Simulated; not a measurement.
# CHAlS (singlet): wB97M-V, B2PLYP, RKS PBE0 over a scan of the distance Al2–S3, cc-pVDZ

Aim: run CHAlS (singlet) with these functionals over a scan of the distance Al2–S3, and hold them against the top wave-function level at the same points.

Method: cc-pVDZ, all electrons in the functionals, frozen cores in the correlation of double hybrids and RPA; program: unnamed code, Gaussian basis.

To be run: wB97M-V, B2PLYP, RKS PBE0, at 1.609 Å; 1.833 Å; 2.016 Å; 2.174 Å; 2.424 Å; 2.830 Å; 3.291 Å; 3.682 Å; 4.373 Å; 5.525 Å; 7.015 Å (not every functional at every point).

45 further runs of the same task are left out: 4 for a mislabelled method, 37 that didn't finish, 4 set aside as unsound or not needed.

**1. The geometry**

The geometry derives from a PBE0/def2-TZVP stationary point (not a proven minimum). One bond is set to the value named and the two fragments are kept rigid.

4 atoms, charge 0, spin multiplicity 1.

Atoms are counted from 1 here; the program's logs count them from 0.

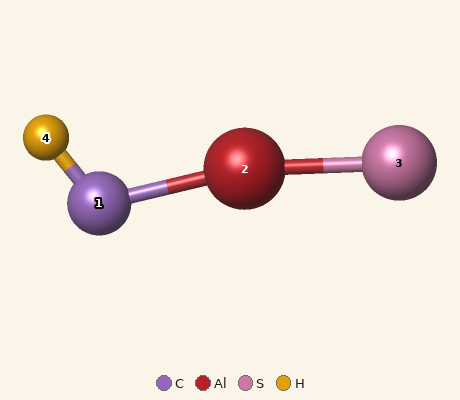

The geometry (carbon purple, aluminium red, sulfur pink, hydrogen amber); atoms are numbered from 1 in the order of the file.

No dispersion term is added; wB97M-V holds VV10 nonlocal correlation.

The geometry shown and the zero of energy belong to the point 2.016 Å. The yardstick, UCCSD(T), and other wave-function levels (R restricted, U unrestricted, valence and pair active spaces) come from earlier runs.

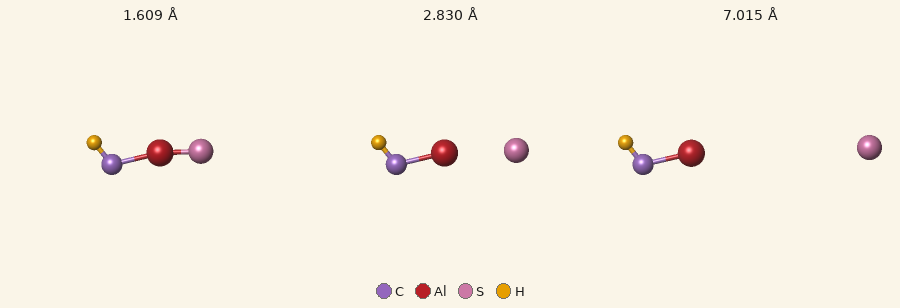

Three points of the scan; sticks are drawn by distance.

**2. wB97M-V, 1.609 Å**

in.yaml

```yaml
crystal:
  periodic: [false, false, false]
  atoms:
    - {symbol: C, position_ang: [0.000000, -0.354726, 1.211421]}
    - {symbol: Al, position_ang: [0.000044, -0.065009, -0.715483]}
    - {symbol: S, position_ang: [0.000013, -0.141512, -2.322663]}
    - {symbol: H, position_ang: [-0.000057, 0.561246, 1.826724]}
basis:
  gaussian: {orbitals: cc-pVDZ}
magnetization: {spin_polarized: true, initial_magnetization: 0}
hamiltonian: {xc: {name: wB97M-V}}
output: {orbitals: {seedname: orbitals}}
```

On the command line:

```sh
> dft run in.yaml --threads 1 --pin off --events-out ev --progress --plain --max-ram 2393MiB
```

Log (excerpt; [...] marks lines left out):

```text
Functional definition: wB97M-V
  name "wB97M-V"
  cite "Mardirossian & Head-Gordon, J. Chem. Phys. 144, 214110 (2016) doi:10.1063/1.4952647"
  cite "Becke, J. Chem. Phys. 107, 8554 (1997) doi:10.1063/1.475007"
  cite "Vydrov & Van Voorhis, J. Chem. Phys. 133, 244103 (2010) doi:10.1063/1.3521275"
  # Of w^i u^j: cxij and so on, Table III.
[...]
  gx(w, u) = 1 - cx + cx01*u + cx10*w
  gss(w, u) = css00 + css04*u^4 + css10*w + css20*w^2 + css43*w^4*u^3
  gos(w, u) = cos00 + cos10*w + (cos20 + cos21*u)*w^2 + (cos60 + cos61*u)*w^6
[...]
      + integral(e_c_pw_mod_opposite_spin*gos(b97_w_opposite, b97_u_opposite)) + vv10(b, c)
551 factors; integrals over basis functions are off by at most 8.4e-4 eV
176 factors; integrals over basis functions are off by at most 1.6e-5 eV
[...]
mean field -18476.71754806 eV, -679.0068459223 hartree, gradient 1.2e-5 eV, S^2 0.786098; 6 other end points of the search recorded, 0 dependent functions left out
reference -18476.71758705 eV, -679.0068473550 hartree; 18, 18 occupied and 37, 37 virtual orbitals, 551 factors
Total energy: -18476.71758705 eV, -679.0068473550 hartree
```

Wall time 28 s (1 thread of Arm Neoverse V1, shared host).

From the report: ⟨S²⟩ of the determinant 0.786 (pure singlet: 0.00). The determinant is far from a pure spin state, so its energy mixes those of several spin states (harmless only where they are near-degenerate, as at dissociation).

**3. wB97M-V, 1.833 Å**

in.yaml

```yaml
crystal:
  periodic: [false, false, false]
  atoms:
    - {symbol: C, position_ang: [0.000001, -0.352063, 1.267358]}
    - {symbol: Al, position_ang: [0.000045, -0.062346, -0.659546]}
    - {symbol: S, position_ang: [0.000010, -0.149500, -2.490473]}
    - {symbol: H, position_ang: [-0.000056, 0.563909, 1.882661]}
basis:
  gaussian: {orbitals: cc-pVDZ}
magnetization: {spin_polarized: true, initial_magnetization: 0}
hamiltonian: {xc: {name: wB97M-V}}
output: {forces: true, orbitals: {seedname: orbitals}}
```

Same command.

Log:

```text
Functional definition: wB97M-V
  name "wB97M-V"
  cite "Mardirossian & Head-Gordon, J. Chem. Phys. 144, 214110 (2016) doi:10.1063/1.4952647"
  cite "Becke, J. Chem. Phys. 107, 8554 (1997) doi:10.1063/1.475007"
  cite "Vydrov & Van Voorhis, J. Chem. Phys. 133, 244103 (2010) doi:10.1063/1.3521275"
  # Of w^i u^j: cxij and so on, Table III.
  parameter omega = 0.3/bohr
  parameter cx = 0.15
  parameter cx01 = 1.007
  parameter cx10 = 0.259
  parameter css00 = 0.443
  parameter css04 = -1.437
  parameter css10 = -4.535
  parameter css20 = -3.390
  parameter css43 = 4.278
  parameter cos00 = 1.000
  parameter cos10 = 1.358
  parameter cos20 = 2.924
  parameter cos21 = -8.812
  parameter cos60 = -1.390
  parameter cos61 = 9.142
  parameter b = 6.0
  parameter c = 0.01
  gx(w, u) = 1 - cx + cx01*u + cx10*w
  gss(w, u) = css00 + css04*u^4 + css10*w + css20*w^2 + css43*w^4*u^3
  gos(w, u) = cos00 + cos10*w + (cos20 + cos21*u)*w^2 + (cos60 + cos61*u)*w^6
  exchange = spin_sum(e_x_unif_sr(omega)*gx(b97_w, b97_u_x)) + cx*exact_x_sr(omega) + exact_x_lr(omega)
  correlation = spin_sum(e_c_pw_mod_same_spin*gss(b97_w, b97_u_same))
      + integral(e_c_pw_mod_opposite_spin*gos(b97_w_opposite, b97_u_opposite)) + vv10(b, c)
551 factors; integrals over basis functions are off by at most 7.0e-4 eV
176 factors; integrals over basis functions are off by at most 1.6e-5 eV
mean field evaluation 1: about -18477.6372 eV, gradient 1.6e1 eV
mean field evaluation 2: about -18478.2209 eV, gradient 1.5e1 eV
mean field evaluation 4: about -18479.7157 eV, gradient 7.5e-1 eV
mean field evaluation 8: about -18479.7783 eV, gradient 2.1e-2 eV
mean field evaluation 16: about -18479.7783 eV, gradient 5.8e-5 eV
mean field evaluation 32: about -18479.9083 eV, gradient 5.6e-1 eV
mean field -18480.03633353 eV, -679.1288090388 hartree, gradient 2.2e-5 eV, S^2 0.779887; 6 other end points of the search recorded, 0 dependent functions left out
the calculation of the forces begins
reference -18480.03637241 eV, -679.1288104674 hartree; 18, 18 occupied and 37, 37 virtual orbitals, 551 factors
Total energy: -18480.03637241 eV, -679.1288104674 hartree
Atom 0 at     0.000001    -0.352063     1.267358 Å, force     0.000029     0.511690    -0.374335 eV/Å
Atom 1 at     0.000045    -0.062346    -0.659546 Å, force     0.000080    -0.210332     6.853585 eV/Å
Atom 2 at     0.000010    -0.149500    -2.490473 Å, force    -0.000100    -0.177379    -6.931195 eV/Å
Atom 3 at    -0.000056     0.563909     1.882661 Å, force    -0.000010    -0.123979     0.451944 eV/Å
Dipole moment:     0.000017     0.262715     0.730304 e Å
```

It took 31 s on 1 thread of Arm Neoverse V1, shared host.

From the report: ⟨S²⟩ of the determinant 0.780 (pure singlet: 0.00). The determinant is far from a pure spin state, so its energy mixes those of several spin states (harmless only where they are near-degenerate, as at dissociation).

**4. wB97M-V, 2.016 Å**

in.yaml

```yaml
crystal:
  periodic: [false, false, false]
  atoms:
    - {symbol: C, position_ang: [0.000002, -0.349884, 1.313129]}
    - {symbol: Al, position_ang: [0.000046, -0.060167, -0.613775]}
    - {symbol: S, position_ang: [0.000007, -0.156036, -2.627785]}
    - {symbol: H, position_ang: [-0.000055, 0.566088, 1.928432]}
basis:
  gaussian: {orbitals: cc-pVDZ}
magnetization: {spin_polarized: true, initial_magnetization: 0}
hamiltonian: {xc: {name: wB97M-V}}
output: {orbitals: {seedname: orbitals}}
```

The command is unchanged.

Log (excerpt; [...] marks lines left out):

```text
Functional definition: wB97M-V
  name "wB97M-V"
  cite "Mardirossian & Head-Gordon, J. Chem. Phys. 144, 214110 (2016) doi:10.1063/1.4952647"
  cite "Becke, J. Chem. Phys. 107, 8554 (1997) doi:10.1063/1.475007"
  cite "Vydrov & Van Voorhis, J. Chem. Phys. 133, 244103 (2010) doi:10.1063/1.3521275"
  # Of w^i u^j: cxij and so on, Table III.
[...]
  gx(w, u) = 1 - cx + cx01*u + cx10*w
[...]
551 factors; integrals over basis functions are off by at most 6.3e-4 eV
176 factors; integrals over basis functions are off by at most 1.7e-5 eV
[...]
mean field -18480.60272701 eV, -679.1496236151 hartree, gradient 2.7e-5 eV, S^2 0.782576; 6 other end points of the search recorded, 0 dependent functions left out
reference -18480.60276588 eV, -679.1496250438 hartree; 18, 18 occupied and 37, 37 virtual orbitals, 551 factors
Total energy: -18480.60276588 eV, -679.1496250438 hartree
```

It took 28 s on 1 thread of Arm Neoverse V1, shared host.

From the report: ⟨S²⟩ of the determinant 0.783 (pure singlet: 0.00). The determinant is far from a pure spin state, so its energy mixes those of several spin states (harmless only where they are near-degenerate, as at dissociation).

**5. wB97M-V, 2.174 Å**

in.yaml

```yaml
crystal:
  periodic: [false, false, false]
  atoms:
    - {symbol: C, position_ang: [0.000003, -0.348010, 1.352512]}
    - {symbol: Al, position_ang: [0.000047, -0.058293, -0.574392]}
    - {symbol: S, position_ang: [0.000005, -0.161660, -2.745934]}
    - {symbol: H, position_ang: [-0.000054, 0.567962, 1.967815]}
basis:
  gaussian: {orbitals: cc-pVDZ}
magnetization: {spin_polarized: true, initial_magnetization: 0}
hamiltonian: {xc: {name: wB97M-V}}
output: {orbitals: {seedname: orbitals}}
```

The command is unchanged.

Log (excerpt; [...] marks lines left out):

```text
Functional definition: wB97M-V
  name "wB97M-V"
  cite "Mardirossian & Head-Gordon, J. Chem. Phys. 144, 214110 (2016) doi:10.1063/1.4952647"
  cite "Becke, J. Chem. Phys. 107, 8554 (1997) doi:10.1063/1.475007"
  cite "Vydrov & Van Voorhis, J. Chem. Phys. 133, 244103 (2010) doi:10.1063/1.3521275"
  # Of w^i u^j: cxij and so on, Table III.
[...]
  gx(w, u) = 1 - cx + cx01*u + cx10*w
[...]
551 factors; integrals over basis functions are off by at most 6.3e-4 eV
176 factors; integrals over basis functions are off by at most 2.0e-5 eV
[...]
mean field -18480.35733005 eV, -679.1406054431 hartree, gradient 2.4e-5 eV, S^2 0.792098; 8 other end points of the search recorded, 0 dependent functions left out
reference -18480.35736901 eV, -679.1406068750 hartree; 18, 18 occupied and 37, 37 virtual orbitals, 551 factors
Total energy: -18480.35736901 eV, -679.1406068750 hartree
```

It took 31 s on 1 thread of Arm Neoverse V1, shared host; peak memory 0.25 GiB.

From the report: ⟨S²⟩ of the determinant 0.792 (pure singlet: 0.00). The determinant is far from a pure spin state, so its energy mixes those of several spin states (harmless only where they are near-degenerate, as at dissociation).

From 2.016 Å: +0.245 eV.

**6. wB97M-V, 2.424 Å**

in.yaml

```yaml
crystal:
  periodic: [false, false, false]
  atoms:
    - {symbol: C, position_ang: [0.000004, -0.345038, 1.414941]}
    - {symbol: Al, position_ang: [0.000048, -0.055321, -0.511963]}
    - {symbol: S, position_ang: [0.000001, -0.170575, -2.933222]}
    - {symbol: H, position_ang: [-0.000053, 0.570934, 2.030244]}
basis:
  gaussian: {orbitals: cc-pVDZ}
magnetization: {spin_polarized: true, initial_magnetization: 0}
hamiltonian: {xc: {name: wB97M-V}}
output: {forces: true, orbitals: {seedname: orbitals}}
```

Launched as before.

Log:

```text
Functional definition: wB97M-V
  name "wB97M-V"
  cite "Mardirossian & Head-Gordon, J. Chem. Phys. 144, 214110 (2016) doi:10.1063/1.4952647"
  cite "Becke, J. Chem. Phys. 107, 8554 (1997) doi:10.1063/1.475007"
  cite "Vydrov & Van Voorhis, J. Chem. Phys. 133, 244103 (2010) doi:10.1063/1.3521275"
  # Of w^i u^j: cxij and so on, Table III.
  parameter omega = 0.3/bohr
  parameter cx = 0.15
  parameter cx01 = 1.007
  parameter cx10 = 0.259
  parameter css00 = 0.443
  parameter css04 = -1.437
  parameter css10 = -4.535
  parameter css20 = -3.390
  parameter css43 = 4.278
  parameter cos00 = 1.000
  parameter cos10 = 1.358
  parameter cos20 = 2.924
  parameter cos21 = -8.812
  parameter cos60 = -1.390
  parameter cos61 = 9.142
  parameter b = 6.0
  parameter c = 0.01
  gx(w, u) = 1 - cx + cx01*u + cx10*w
  gss(w, u) = css00 + css04*u^4 + css10*w + css20*w^2 + css43*w^4*u^3
  gos(w, u) = cos00 + cos10*w + (cos20 + cos21*u)*w^2 + (cos60 + cos61*u)*w^6
  exchange = spin_sum(e_x_unif_sr(omega)*gx(b97_w, b97_u_x)) + cx*exact_x_sr(omega) + exact_x_lr(omega)
  correlation = spin_sum(e_c_pw_mod_same_spin*gss(b97_w, b97_u_same))
      + integral(e_c_pw_mod_opposite_spin*gos(b97_w_opposite, b97_u_opposite)) + vv10(b, c)
551 factors; integrals over basis functions are off by at most 6.3e-4 eV
176 factors; integrals over basis functions are off by at most 2.2e-5 eV
mean field evaluation 1: about -18475.2057 eV, gradient 2.0e1 eV
mean field evaluation 2: about -18453.3692 eV, gradient 5.6e1 eV
mean field evaluation 4: about -18479.0237 eV, gradient 2.2e0 eV
mean field evaluation 8: about -18479.1144 eV, gradient 1.6e-1 eV
mean field evaluation 16: about -18479.1161 eV, gradient 3.8e-3 eV
mean field evaluation 32: about -18479.3915 eV, gradient 1.8e-2 eV
mean field -18479.39149002 eV, -679.1051114767 hartree, gradient 4.5e-6 eV, S^2 0.833677; 8 other end points of the search recorded, 0 dependent functions left out
the calculation of the forces begins
reference -18479.39152924 eV, -679.1051129182 hartree; 18, 18 occupied and 37, 37 virtual orbitals, 551 factors
Total energy: -18479.39152924 eV, -679.1051129182 hartree
Atom 0 at     0.000004    -0.345038     1.414941 Å, force     0.000016     0.422804    -0.525398 eV/Å
Atom 1 at     0.000048    -0.055321    -0.511963 Å, force    -0.000107    -0.606248    -4.345456 eV/Å
Atom 2 at     0.000001    -0.170575    -2.933222 Å, force     0.000099     0.274860     4.431256 eV/Å
Atom 3 at    -0.000053     0.570934     2.030244 Å, force    -0.000008    -0.091416     0.439597 eV/Å
Dipole moment:     0.000015     0.249240     1.068839 e Å
```

Wall time 36 s (1 thread of Arm Neoverse V1, shared host).

From the report: ⟨S²⟩ of the determinant 0.834 (pure singlet: 0.00). The determinant is far from a pure spin state, so its energy mixes those of several spin states (harmless only where they are near-degenerate, as at dissociation).

From 2.016 Å: +1.211 eV.

**7. wB97M-V, 5.525 Å**

in.yaml

```yaml
crystal:
  periodic: [false, false, false]
  atoms:
    - {symbol: C, position_ang: [0.000019, -0.308177, 2.189314]}
    - {symbol: Al, position_ang: [0.000063, -0.018460, 0.262410]}
    - {symbol: S, position_ang: [-0.000044, -0.281158, -5.256341]}
    - {symbol: H, position_ang: [-0.000038, 0.607795, 2.804617]}
basis:
  gaussian: {orbitals: cc-pVDZ}
magnetization: {spin_polarized: true, initial_magnetization: 0}
hamiltonian: {xc: {name: wB97M-V}}
output: {orbitals: {seedname: orbitals}}
```

Launched as before.

Log (excerpt; [...] marks lines left out):

```text
Functional definition: wB97M-V
  name "wB97M-V"
  cite "Mardirossian & Head-Gordon, J. Chem. Phys. 144, 214110 (2016) doi:10.1063/1.4952647"
  cite "Becke, J. Chem. Phys. 107, 8554 (1997) doi:10.1063/1.475007"
  cite "Vydrov & Van Voorhis, J. Chem. Phys. 133, 244103 (2010) doi:10.1063/1.3521275"
  # Of w^i u^j: cxij and so on, Table III.
[...]
  gx(w, u) = 1 - cx + cx01*u + cx10*w
[...]
551 factors; integrals over basis functions are off by at most 6.4e-4 eV
176 factors; integrals over basis functions are off by at most 2.2e-5 eV
[...]
mean field -18477.38553629 eV, -679.0313940370 hartree, gradient 8.4e-6 eV, S^2 2.019452; 7 other end points of the search recorded, 0 dependent functions left out
reference -18477.38558038 eV, -679.0313956573 hartree; 18, 18 occupied and 37, 37 virtual orbitals, 551 factors
Total energy: -18477.38558038 eV, -679.0313956573 hartree
```

Run time: 2.2 min. Hardware: 1 thread of Arm Neoverse V1, shared host; peak memory 0.27 GiB.

From the report: ⟨S²⟩ of the determinant 2.019 (pure singlet: 0.00). The determinant is far from a pure spin state, so its energy mixes those of several spin states (harmless only where they are near-degenerate, as at dissociation).

From 2.016 Å: +3.217 eV.

**8. B2PLYP, 1.609 Å**

in.yaml

```yaml
crystal:
  periodic: [false, false, false]
  atoms:
    - {symbol: C, position_ang: [0.000000, -0.354726, 1.211421]}
    - {symbol: Al, position_ang: [0.000044, -0.065009, -0.715483]}
    - {symbol: S, position_ang: [0.000013, -0.141512, -2.322663]}
    - {symbol: H, position_ang: [-0.000057, 0.561246, 1.826724]}
basis:
  gaussian: {orbitals: cc-pVDZ}
magnetization: {spin_polarized: true, initial_magnetization: 0}
hamiltonian: {xc: {name: B2PLYP}}
correlation: {electrons: outside_noble_gas}
```

The command is unchanged.

Log (excerpt; [...] marks lines left out):

```text
Functional definition: B2PLYP
  name "B2PLYP"
  cite "Grimme, J. Chem. Phys. 124, 034108 (2006) doi:10.1063/1.2148954"
  cite "Becke, Phys. Rev. A 38, 3098 (1988) doi:10.1103/PhysRevA.38.3098"
  cite "Lee, Yang & Parr, Phys. Rev. B 37, 785 (1988) doi:10.1103/PhysRevB.37.785"
[...]
551 factors; integrals over basis functions are off by at most 8.4e-4 eV
[...]
mean field -18467.60789349 eV, -678.6720722917 hartree, gradient 3.0e-6 eV, S^2 0.893582; 4 other end points of the search recorded, 0 dependent functions left out
11 core orbitals not correlated: weight in the atoms' cores, before any rotation towards them, 0.999 or more for the frozen orbitals, at most 0.000 for the correlated occupied ones
reference -18467.60802214 eV, -678.6720770194 hartree; 7, 7 occupied and 37, 37 virtual orbitals, 551 factors
second order -8.73051656 eV of doubles, -0.00000000 eV of singles
Total energy: -18469.96526161 eV, -678.7587039722 hartree
```

Wall time 7 s (1 thread of Arm Neoverse V1, shared host).

From the report: ⟨S²⟩ of the determinant 0.894 (pure singlet: 0.00). The determinant is far from a pure spin state, so its energy mixes those of several spin states (harmless only where they are near-degenerate, as at dissociation).

**9. B2PLYP, 1.833 Å**

in.yaml

```yaml
crystal:
  periodic: [false, false, false]
  atoms:
    - {symbol: C, position_ang: [0.000001, -0.352063, 1.267358]}
    - {symbol: Al, position_ang: [0.000045, -0.062346, -0.659546]}
    - {symbol: S, position_ang: [0.000010, -0.149500, -2.490473]}
    - {symbol: H, position_ang: [-0.000056, 0.563909, 1.882661]}
basis:
  gaussian: {orbitals: cc-pVDZ}
magnetization: {spin_polarized: true, initial_magnetization: 0}
hamiltonian: {xc: {name: B2PLYP}}
correlation: {electrons: outside_noble_gas}
```

Launched as before.

Log (excerpt; [...] marks lines left out):

```text
Functional definition: B2PLYP
  name "B2PLYP"
  cite "Grimme, J. Chem. Phys. 124, 034108 (2006) doi:10.1063/1.2148954"
  cite "Becke, Phys. Rev. A 38, 3098 (1988) doi:10.1103/PhysRevA.38.3098"
  cite "Lee, Yang & Parr, Phys. Rev. B 37, 785 (1988) doi:10.1103/PhysRevB.37.785"
[...]
551 factors; integrals over basis functions are off by at most 7.0e-4 eV
[...]
mean field -18470.94189492 eV, -678.7945945843 hartree, gradient 2.0e-6 eV, S^2 0.891046; 4 other end points of the search recorded, 0 dependent functions left out
11 core orbitals not correlated: weight in the atoms' cores, before any rotation towards them, 1.000 or more for the frozen orbitals, at most 0.000 for the correlated occupied ones
reference -18470.94202487 eV, -678.7945993597 hartree; 7, 7 occupied and 37, 37 virtual orbitals, 551 factors
second order -9.01785387 eV of doubles, -0.00000000 eV of singles
Total energy: -18473.37684541 eV, -678.8840773643 hartree
```

Wall time 7 s (1 thread of Arm Neoverse V1, shared host).

From the report: ⟨S²⟩ of the determinant 0.891 (pure singlet: 0.00). The determinant is far from a pure spin state, so its energy mixes those of several spin states (harmless only where they are near-degenerate, as at dissociation).

**10. B2PLYP, 2.016 Å**

in.yaml

```yaml
crystal:
  periodic: [false, false, false]
  atoms:
    - {symbol: C, position_ang: [0.000002, -0.349884, 1.313129]}
    - {symbol: Al, position_ang: [0.000046, -0.060167, -0.613775]}
    - {symbol: S, position_ang: [0.000007, -0.156036, -2.627785]}
    - {symbol: H, position_ang: [-0.000055, 0.566088, 1.928432]}
basis:
  gaussian: {orbitals: cc-pVDZ}
magnetization: {spin_polarized: true, initial_magnetization: 0}
hamiltonian: {xc: {name: B2PLYP}}
correlation: {electrons: outside_noble_gas}
```

The command is unchanged.

Log (excerpt; [...] marks lines left out):

```text
Functional definition: B2PLYP
  name "B2PLYP"
  cite "Grimme, J. Chem. Phys. 124, 034108 (2006) doi:10.1063/1.2148954"
  cite "Becke, Phys. Rev. A 38, 3098 (1988) doi:10.1103/PhysRevA.38.3098"
  cite "Lee, Yang & Parr, Phys. Rev. B 37, 785 (1988) doi:10.1103/PhysRevB.37.785"
[...]
551 factors; integrals over basis functions are off by at most 6.3e-4 eV
[...]
mean field -18471.50955642 eV, -678.8154557594 hartree, gradient 4.5e-6 eV, S^2 0.894948; 6 other end points of the search recorded, 0 dependent functions left out
11 core orbitals not correlated: weight in the atoms' cores, before any rotation towards them, 1.000 or more for the frozen orbitals, at most 0.000 for the correlated occupied ones
reference -18471.50968681 eV, -678.8154605514 hartree; 7, 7 occupied and 37, 37 virtual orbitals, 551 factors
second order -9.29963377 eV of doubles, -0.00000000 eV of singles
Total energy: -18474.02058793 eV, -678.9077344656 hartree
```

Wall time 11 s (1 thread of Arm Neoverse V1, shared host).

From the report: ⟨S²⟩ of the determinant 0.895 (pure singlet: 0.00). The determinant is far from a pure spin state, so its energy mixes those of several spin states (harmless only where they are near-degenerate, as at dissociation).

(Part 1 of 3 ends here.)
